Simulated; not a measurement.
**InN₃H₆: single points with varied inputs**

How do the results and run time of InN₃H₆ respond when the settings are drawn wide?

Program: an electronic-structure code, Gaussian basis. Level of theory: the settings change from run to run. These are calculated values, not measurements.

## (1) The relaxed structure

An earlier PBE0-D4 in a triple-zeta def2 set relaxation fixed the geometry. In takes a core potential in def2 sets; no spin-orbit term is included.

10 atoms, charge 0, spin multiplicity 1.

Atoms are counted from 1 here; the program's logs count them from 0.

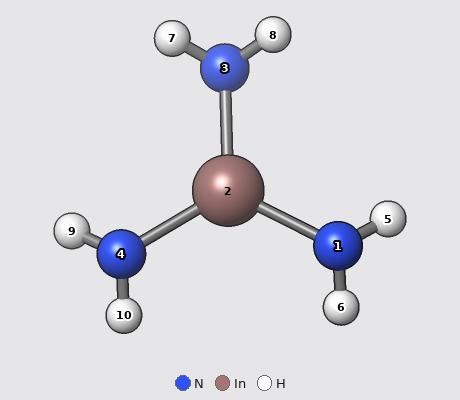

The geometry (nitrogen blue, indium brown, hydrogen white); atoms are numbered from 1 in the order of the file.

## (2) r2SCAN50/def2-SVPD

Set apart from the defaults: atoms shaken by 0.08 Å, D3(BJ) with three-body dispersion.

The input, in.yaml:

```yaml
crystal:
  periodic: [false, false, false]
  atoms:
    - {symbol: N, position_ang: [-1.836941, 0.580099, -0.651714]}
    - {symbol: In, position_ang: [-0.134653, -0.000329, -0.003941]}
    - {symbol: N, position_ang: [0.535818, -1.984607, -0.157079]}
    - {symbol: N, position_ang: [1.177261, 1.124743, 0.889108]}
    - {symbol: H, position_ang: [-2.179188, 0.167972, -1.473739]}
    - {symbol: H, position_ang: [-1.921731, 1.595341, -0.785814]}
    - {symbol: H, position_ang: [1.067321, -2.316416, 0.547676]}
    - {symbol: H, position_ang: [-0.224753, -2.589152, -0.360283]}
    - {symbol: H, position_ang: [2.153385, 0.971235, 0.972682]}
    - {symbol: H, position_ang: [1.064569, 2.224937, 0.875038]}
basis:
  gaussian: {orbitals: def2-SVPD}
hamiltonian: {xc: {name: r2SCAN50}, dispersion: d3bjatm}
output: {forces: true}
```

Run with:

```
$ dft run in.yaml --threads 4 --pin off --events-out ev --progress --plain --max-ram 10444MiB
```

What it wrote, cut to the lines that bear on the results:

```text
Functional definition: r2SCAN50
  name "r2SCAN50"
  cite "Bursch, Neugebauer, Ehlert & Grimme, J. Chem. Phys. 156, 134105 (2022) doi:10.1063/5.0086040"
  cite "Furness, Kaplan, Ning, Perdew & Sun, J. Phys. Chem. Lett. 11, 8208 (2020) doi:10.1021/acs.jpclett.0c02405"
  cite "Furness, Kaplan, Ning, Perdew & Sun, J. Phys. Chem. Lett. 11, 9248 (2020) doi:10.1021/acs.jpclett.0c03077"
  parent r2scan
[...]
1483 factors; integrals over basis functions are off by at most 1.3e-3 eV
[...]
mean field -9734.56999858 eV, -357.7388491193 hartree, gradient 6.8e-6 eV, S^2 0.000000; 0 other end points of the search recorded, 0 dependent functions left out
[...]
reference -9734.57001043 eV, -357.7388495546 hartree; 24, 24 occupied and 116, 116 virtual orbitals, 1483 factors
Total energy: -9734.63284079 eV, -357.7411585277 hartree
Atom 0 at    -1.836941     0.580099    -0.651714 Å, force    -1.738051     2.507871    -0.272526 eV/Å
Atom 1 at    -0.134653    -0.000329    -0.003941 Å, force     2.117248    -2.829996     0.269696 eV/Å
Atom 2 at     0.535818    -1.984607    -0.157079 Å, force    -2.340596     2.868820    -2.714006 eV/Å
Atom 3 at     1.177261     1.124743     0.889108 Å, force     0.134400     5.168666     0.620112 eV/Å
Atom 4 at    -2.179188     0.167972    -1.473739 Å, force    -0.614437    -0.679435    -0.943950 eV/Å
Atom 5 at    -1.921731     1.595341    -0.785814 Å, force    -0.068823    -0.941473     0.226296 eV/Å
Atom 6 at     1.067321    -2.316416     0.547676 Å, force     1.989908    -1.360993     2.705268 eV/Å
Atom 7 at    -0.224753    -2.589152    -0.360283 Å, force    -0.226584    -0.678415    -0.024947 eV/Å
Atom 8 at     2.153385     0.971235     0.972682 Å, force     0.515751    -0.461307     0.044587 eV/Å
Atom 9 at     1.064569     2.224937     0.875038 Å, force     0.231183    -3.593739     0.089469 eV/Å
Dipole moment:    -0.103284     0.282215    -0.129755 e Å
```

Wall time 2 s (4 threads of Intel Xeon 6975P-C, shared host).

Largest force 5.207 eV/Å, dipole 1.57 D.

## (3) revPBE/ANO-RCC-VTZP

Options: finite nuclei, D3(BJ) with three-body dispersion.

The input, in.yaml:

```yaml
crystal:
  periodic: [false, false, false]
  atoms:
    - {symbol: N, position_ang: [-1.823548, 0.620434, -0.639443]}
    - {symbol: In, position_ang: [-0.010052, 0.001830, 0.017106]}
    - {symbol: N, position_ang: [0.527548, -1.939548, -0.203336]}
    - {symbol: N, position_ang: [1.200674, 1.267013, 1.034942]}
    - {symbol: H, position_ang: [-2.233959, 0.079891, -1.387534]}
    - {symbol: H, position_ang: [-1.911593, 1.600060, -0.868749]}
    - {symbol: H, position_ang: [1.178577, -2.300117, 0.479826]}
    - {symbol: H, position_ang: [-0.229351, -2.601630, -0.299782]}
    - {symbol: H, position_ang: [2.180763, 1.023655, 1.056773]}
    - {symbol: H, position_ang: [1.120931, 2.248402, 0.810197]}
basis:
  gaussian: {orbitals: ANO-RCC-VTZP, nuclear_model: gaussian}
hamiltonian: {xc: {name: revPBE}, dispersion: d3bjatm}
output: {forces: true}
```

The command is unchanged.

What it wrote, cut to the lines that bear on the results:

```text
Functional definition: revPBE
  name "revPBE"
  cite "Zhang & Yang, Phys. Rev. Lett. 80, 890 (1998) doi:10.1103/PhysRevLett.80.890"
  cite "Perdew, Burke & Ernzerhof, Phys. Rev. Lett. 77, 3865 (1996) doi:10.1103/PhysRevLett.77.3865"
[...]
1675 factors; their error is unknown
[...]
mean field -164591.44974408 eV, -6048.6242140035 hartree, gradient 1.5e-5 eV, S^2 0.000000; 0 other end points of the search recorded, 0 dependent functions left out
[...]
reference -164591.44984827 eV, -6048.6242178322 hartree; 38, 38 occupied and 204, 204 virtual orbitals, 1675 factors
Total energy: -164591.83695957 eV, -6048.6384439101 hartree
Relativity: scalar
Atom 0 at    -1.823548     0.620434    -0.639443 Å, force    -0.324366    -0.015517     0.256292 eV/Å
Atom 1 at    -0.010052     0.001830     0.017106 Å, force     0.043022     0.025287    -0.087460 eV/Å
Atom 2 at     0.527548    -1.939548    -0.203336 Å, force     0.198696    -0.116640    -0.313759 eV/Å
Atom 3 at     1.200674     1.267013     1.034942 Å, force    -0.049577     0.043107     0.408395 eV/Å
Atom 4 at    -2.233959     0.079891    -1.387534 Å, force    -0.143525    -0.177265    -0.292365 eV/Å
Atom 5 at    -1.911593     1.600060    -0.868749 Å, force    -0.027316     0.353066    -0.115832 eV/Å
Atom 6 at     1.178577    -2.300117     0.479826 Å, force     0.216151    -0.148469     0.264907 eV/Å
Atom 7 at    -0.229351    -2.601630    -0.299782 Å, force    -0.273553    -0.253279    -0.006194 eV/Å
Atom 8 at     2.180763     1.023655     1.056773 Å, force     0.364016    -0.068489    -0.011250 eV/Å
Atom 9 at     1.120931     2.248402     0.810197 Å, force    -0.003550     0.358200    -0.102734 eV/Å
Dipole moment:     0.072407     0.051219    -0.150767 e Å
```

Run time: 3.7 s. Hardware: 4 threads of Intel Xeon 6975P-C, shared host; peak memory 0.52 GiB.

Largest force 0.414 eV/Å, dipole 0.84 D.

## (4) B2GP-PLYP/def2-SVPD

This run has charge -1, multiplicity 2, a grid of angular degree 47.

in.yaml, as its differences from that of step 3:

```diff
@@ -14,4 +14,5 @@
 basis:
-  gaussian: {orbitals: ANO-RCC-VTZP, nuclear_model: gaussian}
-hamiltonian: {xc: {name: revPBE}, dispersion: d3bjatm}
-output: {forces: true}
+  gaussian: {orbitals: def2-SVPD, final_grid: {core_spheres: 20, valence_spheres: 16, degree: 47}}
+total_charge: -1
+magnetization: {spin_polarized: true, initial_magnetization: 1}
+hamiltonian: {xc: {name: B2GP-PLYP}}
```

The command is unchanged.

What it wrote, cut to the lines that bear on the results:

```text
Functional definition: B2GP-PLYP
  name "B2GP-PLYP"
  cite "Karton, Tarnopolsky, Lamère, Schatz & Martin, J. Phys. Chem. A 112, 12868 (2008) doi:10.1021/jp801805p"
  cite "Becke, Phys. Rev. A 38, 3098 (1988) doi:10.1103/PhysRevA.38.3098"
  cite "Lee, Yang & Parr, Phys. Rev. B 37, 785 (1988) doi:10.1103/PhysRevB.37.785"
[...]
1482 factors; integrals over basis functions are off by at most 1.2e-3 eV
[...]
mean field -9715.92343441 eV, -357.0536005251 hartree, gradient 6.0e-6 eV, S^2 0.751690; 2 other end points of the search recorded, 0 dependent functions left out
7 core orbitals not correlated: weight in the atoms' cores, before any rotation towards them, 1.000 or more for the frozen orbitals, at most 0.000 for the correlated occupied ones
reference -9715.92355418 eV, -357.0536049267 hartree; 18, 17 occupied and 115, 116 virtual orbitals, 1482 factors
second order -21.85976470 eV of doubles, -0.00000000 eV of singles
Total energy: -9723.79306947 eV, -357.3428042795 hartree
```

Run time: 4.5 s. Hardware: 4 threads of Intel Xeon 6975P-C, shared host; peak memory 0.57 GiB.

⟨S²⟩ 0.752.

## (5) revPBE0/def2-TZVP

This run has a grid of angular degree 47, the search for lower states set to light.

in.yaml, as its differences from that of step 4:

```diff
@@ -14,5 +14,4 @@
 basis:
-  gaussian: {orbitals: def2-SVPD, final_grid: {core_spheres: 20, valence_spheres: 16, degree: 47}}
-total_charge: -1
-magnetization: {spin_polarized: true, initial_magnetization: 1}
-hamiltonian: {xc: {name: B2GP-PLYP}}
+  gaussian: {orbitals: def2-TZVP, final_grid: {core_spheres: 20, valence_spheres: 16, degree: 47}}
+hamiltonian: {xc: {name: revPBE0}}
+scf: {lower_state_search: light}
```

Launched as before.

What it wrote:

```text
Functional definition: revPBE0
  name "revPBE0"
  cite "Zhang & Yang, Phys. Rev. Lett. 80, 890 (1998) doi:10.1103/PhysRevLett.80.890"
  cite "Adamo & Barone, J. Chem. Phys. 110, 6158 (1999) doi:10.1063/1.478522"
  cite "Perdew, Burke & Ernzerhof, Phys. Rev. Lett. 77, 3865 (1996) doi:10.1103/PhysRevLett.77.3865"
  parameter a = 0.25
  parameter kappa = 1.245
  parameter beta = 0.06672455060314922
  exchange = (1 - a)*pbe_x(kappa = kappa, mu = beta*pi^2/3) + a*exact_x
  correlation = pbe_c(beta = beta)
1210 factors; their error is unknown
mean field evaluation 1: about -9722.8097 eV, gradient 1.0e2 eV
mean field evaluation 2: about -9690.4977 eV, gradient 1.5e2 eV
mean field evaluation 4: about -9742.9303 eV, gradient 4.0e0 eV
mean field evaluation 8: about -9743.0006 eV, gradient 4.0e-1 eV
mean field evaluation 16: about -9743.0008 eV, gradient 4.5e-5 eV
mean field -9743.00080207 eV, -358.0486754328 hartree, gradient 4.5e-5 eV, S^2 0.000000; 0 other end points of the search recorded, 0 dependent functions left out
reference -9743.00085539 eV, -358.0486773923 hartree; 24, 24 occupied and 155, 155 virtual orbitals, 1210 factors
Total energy: -9743.00085539 eV, -358.0486773923 hartree
```

Wall time 1.1 s (4 threads of Intel Xeon 6975P-C, shared host).

## (6) B3LYP/def2-TZVP

Set apart from the defaults: charge +1, multiplicity 2, atoms shaken by 0.03 Å, a point charge of -1.00 e beside it.

The input, in.yaml:

```yaml
crystal:
  periodic: [false, false, false]
  atoms:
    - {symbol: N, position_ang: [-1.823575, 0.622243, -0.614878]}
    - {symbol: In, position_ang: [0.012879, 0.021229, 0.006877]}
    - {symbol: N, position_ang: [0.525312, -1.909919, -0.196379]}
    - {symbol: N, position_ang: [1.236104, 1.257466, 1.085355]}
    - {symbol: H, position_ang: [-2.288827, 0.074030, -1.393377]}
    - {symbol: H, position_ang: [-1.894447, 1.599597, -0.844879]}
    - {symbol: H, position_ang: [1.165502, -2.323706, 0.474576]}
    - {symbol: H, position_ang: [-0.212845, -2.584470, -0.284155]}
    - {symbol: H, position_ang: [2.200216, 1.042107, 1.068081]}
    - {symbol: H, position_ang: [1.117438, 2.212877, 0.760102]}
basis:
  gaussian: {orbitals: def2-TZVP, point_charges: [{charge: -1.00, position_ang: [6.897, -0.504, -0.158]}]}
total_charge: 1
magnetization: {spin_polarized: true, initial_magnetization: 1}
hamiltonian: {xc: {name: B3LYP}}
output: {forces: true}
```

The command is unchanged.

What it wrote, cut to the lines that bear on the results:

```text
Functional definition: B3LYP
  name "B3LYP"
  cite "Stephens, Devlin, Chabalowski & Frisch, J. Phys. Chem. 98, 11623 (1994) doi:10.1021/j100096a001"
  cite "Becke, Phys. Rev. A 38, 3098 (1988) doi:10.1103/PhysRevA.38.3098"
  cite "Lee, Yang & Parr, Phys. Rev. B 37, 785 (1988) doi:10.1103/PhysRevB.37.785"
  cite "Vosko, Wilk & Nusair, Can. J. Phys. 58, 1200 (1980) doi:10.1139/p80-159"
[...]
1194 factors; their error is unknown
[...]
mean field -9739.50569219 eV, -357.9202325140 hartree, gradient 4.3e-5 eV, S^2 0.773384; 5 other end points of the search recorded, 0 dependent functions left out
[...]
reference -9739.50596057 eV, -357.9202423766 hartree; 24, 23 occupied and 155, 156 virtual orbitals, 1194 factors
Total energy: -9739.50596057 eV, -357.9202423766 hartree
Atom 0 at    -1.823575     0.622243    -0.614878 Å, force    -0.384439    -0.930630    -1.678886 eV/Å
Atom 1 at     0.012879     0.021229     0.006877 Å, force    -0.120404    -0.094401     0.128955 eV/Å
Atom 2 at     0.525312    -1.909919    -0.196379 Å, force     0.209964    -0.753193     0.509094 eV/Å
Atom 3 at     1.236104     1.257466     1.085355 Å, force    -1.367501     0.666483    -0.294763 eV/Å
Atom 4 at    -2.288827     0.074030    -1.393377 Å, force     0.677816     0.817372     1.255919 eV/Å
Atom 5 at    -1.894447     1.599597    -0.844879 Å, force    -0.432328     0.454616     0.147921 eV/Å
Atom 6 at     1.165502    -2.323706     0.474576 Å, force     0.513233     0.167805    -0.227154 eV/Å
Atom 7 at    -0.212845    -2.584470    -0.284155 Å, force    -0.540464    -0.275972    -0.269424 eV/Å
Atom 8 at     2.200216     1.042107     1.068081 Å, force     1.534097    -0.332540     0.111445 eV/Å
Atom 9 at     1.117438     2.212877     0.760102 Å, force     0.234631     0.236522     0.283531 eV/Å
Dipole moment:     0.243964     0.102356    -0.154129 e Å
```

Wall time 6 s (4 threads of Intel Xeon 6975P-C, shared host); peak memory 0.53 GiB.

Largest force 1.958 eV/Å, ⟨S²⟩ 0.773.

(Part 1 of 2 ends here.)
